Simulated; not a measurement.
**C₆H₅Li: one molecule under many settings**

How do the results and run time of C₆H₅Li respond when the settings are drawn wide?

Computed with an electronic-structure code, Gaussian basis. Level: the settings change from run to run.

### 1 The relaxed structure

The structure was relaxed beforehand with PBE0-D4 in a triple-zeta def2 set.

12 atoms, charge 0, spin multiplicity 1.

Atoms are counted from 1 here; the program's logs count them from 0.

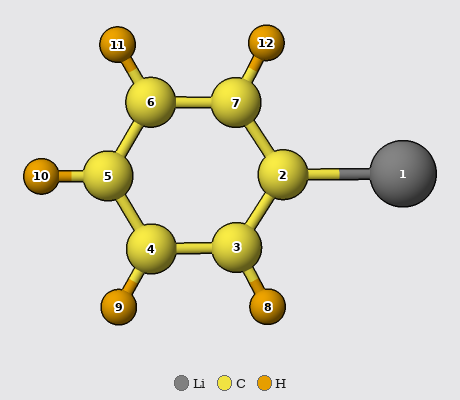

The structure; lithium grey, carbon yellow, hydrogen amber; atoms are numbered from 1 in the order of the file.

### 2 B3LYP/6-31G*

This run has charge +1, multiplicity 2, atoms shaken by 0.15 Å, D3(BJ) with three-body dispersion, relativity set to none.

in.yaml

```yaml
crystal:
  periodic: [false, false, false]
  atoms:
    - {symbol: Li, position_ang: [0.323810, -3.423469, -0.165571]}
    - {symbol: C, position_ang: [0.120992, -1.218155, -0.288149]}
    - {symbol: C, position_ang: [-0.695918, -0.848869, 1.091343]}
    - {symbol: C, position_ang: [-0.790371, 0.703347, 0.972548]}
    - {symbol: C, position_ang: [0.194693, 1.341809, 0.072124]}
    - {symbol: C, position_ang: [0.795917, 0.768179, -0.896850]}
    - {symbol: C, position_ang: [0.884399, -0.480257, -0.799147]}
    - {symbol: H, position_ang: [-1.286492, -1.225930, 1.512315]}
    - {symbol: H, position_ang: [-1.337233, 1.082165, 1.954264]}
    - {symbol: H, position_ang: [0.172667, 2.227588, 0.209092]}
    - {symbol: H, position_ang: [1.381391, 1.294754, -1.565627]}
    - {symbol: H, position_ang: [1.237617, -1.205531, -1.828604]}
basis:
  gaussian: {orbitals: "6-31G*"}
total_charge: 1
magnetization: {spin_polarized: true, initial_magnetization: 1}
hamiltonian: {xc: {name: B3LYP}, dispersion: d3bjatm, pseudopotentials: {relativity: none}}
output: {forces: true}
```

Command:

```
> dft run in.yaml --threads 2 --pin off --events-out ev --progress --plain --max-ram 32768MiB --backend cpu
```

What it wrote (excerpt; [...] marks lines left out):

```text
Functional definition: B3LYP
  name "B3LYP"
  cite "Stephens, Devlin, Chabalowski & Frisch, J. Phys. Chem. 98, 11623 (1994) doi:10.1021/j100096a001"
  cite "Becke, Phys. Rev. A 38, 3098 (1988) doi:10.1103/PhysRevA.38.3098"
  cite "Lee, Yang & Parr, Phys. Rev. B 37, 785 (1988) doi:10.1103/PhysRevB.37.785"
  cite "Vosko, Wilk & Nusair, Can. J. Phys. 58, 1200 (1980) doi:10.1139/p80-159"
[...]
1167 factors; integrals over basis functions are off by at most 8.4e-4 eV
[...]
mean field -6491.45952321 eV, -238.5567374085 hartree, gradient 3.8e-5 eV, S^2 0.755543; 2 other end points of the search recorded, 0 dependent functions left out
[...]
reference -6491.45982418 eV, -238.5567484689 hartree; 22, 21 occupied and 93, 94 virtual orbitals, 1167 factors
Total energy: -6492.02980764 eV, -238.5776949750 hartree
Atom 0 at     0.323810    -3.423469    -0.165571 Å, force    -0.120500     0.282791     0.038273 eV/Å
Atom 1 at     0.120992    -1.218155    -0.288149 Å, force   -10.953660    -9.942348    12.266319 eV/Å
Atom 2 at    -0.695918    -0.848869     1.091343 Å, force    16.830398    15.319604   -16.623481 eV/Å
Atom 3 at    -0.790371     0.703347     0.972548 Å, force     2.057134    -5.004244     2.290303 eV/Å
Atom 4 at     0.194693     1.341809     0.072124 Å, force    -6.402480    -6.977581     4.944268 eV/Å
Atom 5 at     0.795917     0.768179    -0.896850 Å, force     3.059036     6.059126    -2.797022 eV/Å
Atom 6 at     0.884399    -0.480257    -0.799147 Å, force     8.503675    -4.226735   -10.670759 eV/Å
Atom 7 at    -1.286492    -1.225930     1.512315 Å, force   -15.659880   -11.143028    11.350327 eV/Å
Atom 8 at    -1.337233     1.082165     1.954264 Å, force     1.198571     0.124369    -2.586126 eV/Å
Atom 9 at     0.172667     2.227588     0.209092 Å, force     0.174878    12.010803     1.207835 eV/Å
Atom 10 at     1.381391     1.294754    -1.565627 Å, force     1.113617     1.372300    -1.423060 eV/Å
Atom 11 at     1.237617    -1.205531    -1.828604 Å, force     0.199212     2.124943     2.003122 eV/Å
Dipole moment:     0.155257    -2.085540    -0.074749 e Å
```

Wall time 9.5 s (2 threads, shared host).

Largest force 28.183 eV/Å, ⟨S²⟩ 0.756.

### 3 wB97M-V/STO-3G

Set apart from the defaults: multiplicity 3, atoms shaken by 0.15 Å, the search for lower states set to full.

in.yaml

```yaml
crystal:
  periodic: [false, false, false]
  atoms:
    - {symbol: Li, position_ang: [0.047425, -3.251111, -0.558485]}
    - {symbol: C, position_ang: [-0.063822, -1.459218, -0.280541]}
    - {symbol: C, position_ang: [-0.512852, -0.766449, 1.028033]}
    - {symbol: C, position_ang: [-0.273183, 0.494303, 0.948654]}
    - {symbol: C, position_ang: [-0.084098, 1.366106, 0.056441]}
    - {symbol: C, position_ang: [0.872741, 0.664963, -0.770574]}
    - {symbol: C, position_ang: [0.768103, -0.597958, -1.149332]}
    - {symbol: H, position_ang: [-1.251172, -1.233911, 1.601851]}
    - {symbol: H, position_ang: [-1.352351, 1.088970, 1.784550]}
    - {symbol: H, position_ang: [0.339127, 2.811342, 0.507659]}
    - {symbol: H, position_ang: [1.564230, 1.385418, -1.463265]}
    - {symbol: H, position_ang: [1.274481, -0.789072, -1.476767]}
basis:
  gaussian: {orbitals: STO-3G}
magnetization: {spin_polarized: true, initial_magnetization: 2}
hamiltonian: {xc: {name: wB97M-V}}
scf: {lower_state_search: full}
output: {forces: true}
```

Same command.

What it wrote:

```text
Functional definition: wB97M-V
  name "wB97M-V"
  cite "Mardirossian & Head-Gordon, J. Chem. Phys. 144, 214110 (2016) doi:10.1063/1.4952647"
  cite "Becke, J. Chem. Phys. 107, 8554 (1997) doi:10.1063/1.475007"
  cite "Vydrov & Van Voorhis, J. Chem. Phys. 133, 244103 (2010) doi:10.1063/1.3521275"
  # Of w^i u^j: cxij and so on, Table III.
  parameter omega = 0.3/bohr
  parameter cx = 0.15
  parameter cx01 = 1.007
  parameter cx10 = 0.259
  parameter css00 = 0.443
  parameter css04 = -1.437
  parameter css10 = -4.535
  parameter css20 = -3.390
  parameter css43 = 4.278
  parameter cos00 = 1.000
  parameter cos10 = 1.358
  parameter cos20 = 2.924
  parameter cos21 = -8.812
  parameter cos60 = -1.390
  parameter cos61 = 9.142
  parameter b = 6.0
  parameter c = 0.01
  gx(w, u) = 1 - cx + cx01*u + cx10*w
  gss(w, u) = css00 + css04*u^4 + css10*w + css20*w^2 + css43*w^4*u^3
  gos(w, u) = cos00 + cos10*w + (cos20 + cos21*u)*w^2 + (cos60 + cos61*u)*w^6
  exchange = spin_sum(e_x_unif_sr(omega)*gx(b97_w, b97_u_x)) + cx*exact_x_sr(omega) + exact_x_lr(omega)
  correlation = spin_sum(e_c_pw_mod_same_spin*gss(b97_w, b97_u_same))
      + integral(e_c_pw_mod_opposite_spin*gos(b97_w_opposite, b97_u_opposite)) + vv10(b, c)
556 factors; integrals over basis functions are off by at most 7.5e-4 eV
207 factors; integrals over basis functions are off by at most 3.2e-5 eV
mean field evaluation 1: about -6398.7430 eV, gradient 1.7e1 eV
mean field evaluation 2: about -6398.7791 eV, gradient 1.7e1 eV
mean field evaluation 4: about -6401.5464 eV, gradient 3.0e0 eV
mean field evaluation 8: about -6401.8030 eV, gradient 1.1e0 eV
mean field evaluation 16: about -6402.0319 eV, gradient 2.8e-1 eV
mean field evaluation 32: about -6402.2159 eV, gradient 1.7e-5 eV
mean field evaluation 64: about -6225.1267 eV, gradient 1.2e2 eV
mean field evaluation 96: about -6402.2154 eV, gradient 3.8e-2 eV
mean field evaluation 128: about -6401.6771 eV, gradient 2.0e0 eV
mean field evaluation 160: about -6401.9360 eV, gradient 9.9e-2 eV
mean field evaluation 192: about -6401.9344 eV, gradient 1.0e-1 eV
mean field -6402.21587859 eV, -235.2770939602 hartree, gradient 9.6e-6 eV, S^2 2.029041; 11 other end points of the search recorded, 0 dependent functions left out
the calculation of the forces begins
reference -6402.21593202 eV, -235.2770959238 hartree; 23, 21 occupied and 17, 19 virtual orbitals, 556 factors
Total energy: -6402.21593202 eV, -235.2770959238 hartree
Atom 0 at     0.047425    -3.251111    -0.558485 Å, force    -0.192149    -1.037704    -0.358284 eV/Å
Atom 1 at    -0.063822    -1.459218    -0.280541 Å, force     0.471854    -2.338621    -0.201242 eV/Å
Atom 2 at    -0.512852    -0.766449     1.028033 Å, force     1.636446    -4.471027    -3.857232 eV/Å
Atom 3 at    -0.273183     0.494303     0.948654 Å, force   -11.117787     2.606816    14.768346 eV/Å
Atom 4 at    -0.084098     1.366106     0.056441 Å, force     5.253200    12.271912    -4.314334 eV/Å
Atom 5 at     0.872741     0.664963    -0.770574 Å, force     3.278818     5.485892    -7.277686 eV/Å
Atom 6 at     0.768103    -0.597958    -1.149332 Å, force   -63.005711    24.497121    44.602613 eV/Å
Atom 7 at    -1.251172    -1.233911     1.601851 Å, force    -1.202190    -0.951035     1.648528 eV/Å
Atom 8 at    -1.352351     1.088970     1.784550 Å, force     4.579398    -1.915063    -2.020386 eV/Å
Atom 9 at     0.339127     2.811342     0.507659 Å, force    -1.943340    -5.668419    -2.011186 eV/Å
Atom 10 at     1.564230     1.385418    -1.463265 Å, force    -1.359202    -2.268253     2.240974 eV/Å
Atom 11 at     1.274481    -0.789072    -1.476767 Å, force    63.600663   -26.211620   -43.220111 eV/Å
Dipole moment:     0.004750    -0.605850     0.007084 e Å
```

It took 62 s on 2 threads, shared host.

Largest force 81.241 eV/Å, dipole 2.91 D, ⟨S²⟩ 2.029.

### 4 PBEsol/def2-SVPD

This run has charge +1, multiplicity 2, restricted open-shell orbitals, D3(BJ) with three-body dispersion.

in.yaml

```yaml
crystal:
  periodic: [false, false, false]
  atoms:
    - {symbol: Li, position_ang: [-0.095374, -3.322622, -0.357978]}
    - {symbol: C, position_ang: [-0.035783, -1.377786, -0.146261]}
    - {symbol: C, position_ang: [-0.760791, -0.695363, 0.846840]}
    - {symbol: C, position_ang: [-0.727158, 0.685433, 1.007598]}
    - {symbol: C, position_ang: [0.051447, 1.461624, 0.162130]}
    - {symbol: C, position_ang: [0.787054, 0.839087, -0.835283]}
    - {symbol: C, position_ang: [0.735830, -0.543497, -0.974617]}
    - {symbol: H, position_ang: [-1.389762, -1.255091, 1.539781]}
    - {symbol: H, position_ang: [-1.309024, 1.158435, 1.793631]}
    - {symbol: H, position_ang: [0.084590, 2.539754, 0.279250]}
    - {symbol: H, position_ang: [1.401665, 1.433490, -1.505419]}
    - {symbol: H, position_ang: [1.334307, -0.978664, -1.775572]}
basis:
  gaussian: {orbitals: def2-SVPD}
total_charge: 1
magnetization: {spin_polarized: false, initial_magnetization: 1}
hamiltonian: {xc: {name: PBEsol}, dispersion: d3bjatm}
```

The command is unchanged.

What it wrote:

```text
Functional definition: PBEsol
  name "PBEsol"
  cite "Perdew et al., Phys. Rev. Lett. 100, 136406 (2008) doi:10.1103/PhysRevLett.100.136406"
  cite "Perdew, Burke & Ernzerhof, Phys. Rev. Lett. 77, 3865 (1996) doi:10.1103/PhysRevLett.77.3865"
  parent pbesol
  exchange = pbesol_x
  correlation = pbesol_c
1483 factors; their error is unknown
mean field evaluation 1: about -6440.3504 eV, gradient 7.8e1 eV
mean field evaluation 2: about -6345.4097 eV, gradient 1.7e2 eV
mean field evaluation 4: about -6450.2386 eV, gradient 5.1e1 eV
mean field evaluation 8: about -6457.9214 eV, gradient 5.3e0 eV
mean field evaluation 16: about -6458.0186 eV, gradient 1.1e-1 eV
mean field evaluation 32: about -6457.9077 eV, gradient 1.3e-5 eV
mean field evaluation 64: about -6432.3310 eV, gradient 8.1e1 eV
mean field -6457.90766612 eV, -237.3237294030 hartree, gradient 1.3e-5 eV, S^2 0.750000; 8 other end points of the search recorded, 0 dependent functions left out
reference -6457.90773490 eV, -237.3237319307 hartree; 22, 21 occupied and 150, 151 virtual orbitals, 1483 factors
Total energy: -6458.03640945 eV, -237.3284606329 hartree
```

It took 23 s on 2 threads, shared host.

(Continued in part 2 of 2.)
